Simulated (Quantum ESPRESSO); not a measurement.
# Bands of GaP along high-symmetry lines

GaP, trigonal, space group R3̄m (No. 166); a = 3.787 Å and c = 19.095 Å. The bands below were computed with PBEsol in Quantum ESPRESSO (a plane-wave cutoff of 612 eV and 6 × 6 × 6 k-points). Dots are the computed points. Zero is the top of the valence band.

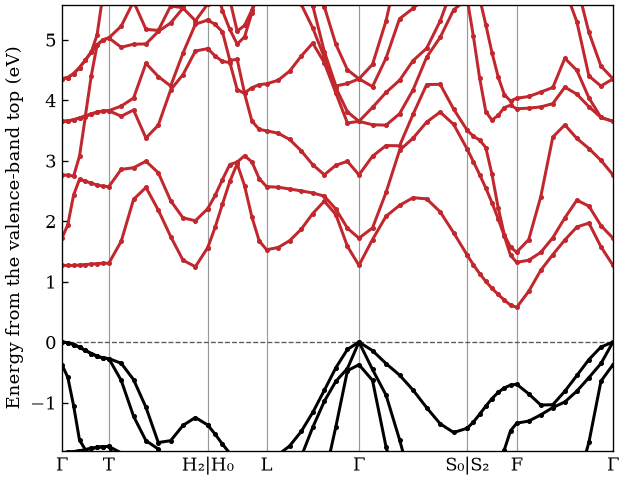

## Questions

1. Where on the path is the highest filled state?
2. Where does the lowest empty state lie?
3. Is the gap on this path direct, and how large is it?

## Answers

1. At Γ.
2. At F.
3. Indirect, 0.57 eV; the smallest vertical gap is 1.27 eV.

Gaps from PBEsol tend to fall short of measured ones, often by a third or more. This is not the usual form of GaP, which has the space group F4̄3m.

The run (Quantum ESPRESSO's pw.x, bands at fixed density, PBEsol, GaP, 4 atoms, cutoff 45 Ry) took 45 s on 4 MPI ranks of Arm Neoverse V2, shared host. The earlier runs whose files it reads are not counted.

[This study's Quantum ESPRESSO runs used version 7.5.]
